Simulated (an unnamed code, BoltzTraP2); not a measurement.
The electronic bands computed for SnS, space group Pnma.

Method: DFT PBEsol, scalar-relativistic, plane waves, PAW (unnamed code). Run with cutoff 420 eV, 4×8×6 k-mesh, Gaussian occupations, smearing width 0.01 eV, band mesh 6×12×12. Semilocal functionals usually give gaps that are too small, and light masses that are too light along with them. Spin–orbit coupling is left out, which can shift and split bands of the heavier elements.

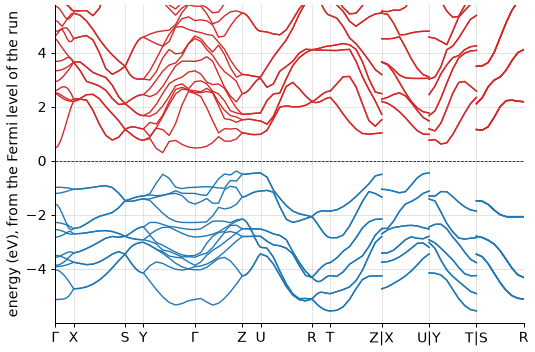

Electronic bands along the path; lines of filled and empty bands in two colours.

Q: What does this show?

The 80 valence electrons fill 40 bands exactly, which allows a gap. On this path the gap is indirect, 0.68 eV, with the valence top between Γ and Z and the conduction bottom between Y and Γ. The least direct gap is 0.80 eV.

Wall times in the study that this comes from, which may hold more runs than are used here (PBEsol, SnS, 8 atoms), all on 4 threads of Arm Neoverse N1, shared host:

| program | run | k-mesh | cutoff | dense mesh | runs | wall time |
| --- | --- | --- | --- | --- | --- | --- |
| unnamed code | SCF | 2×4×4 | 420 eV | – | 1 | 6.2 s |
| unnamed code | relaxation of atoms | 4×8×6 | 420 eV | – | 1 | 1.7 min |
| unnamed code | SCF, dense-mesh levels and bands, from a saved state | 4×8×6 | 420 eV | 6×12×12 | 1 | 69 s |
| unnamed code | SCF and states at listed k-points, from a saved state | 4×8×6 | 420 eV | – | 3 | 31 to 75 s each |
| BoltzTraP2 | BoltzTraP2 interpolation and integration | – | – | 6×12×12 | 1 | 6.3 s |

[Hosts, paths, dates, database ids (printed as entryN), source tags and the programs' standing remarks are cut or masked in the printed files.]
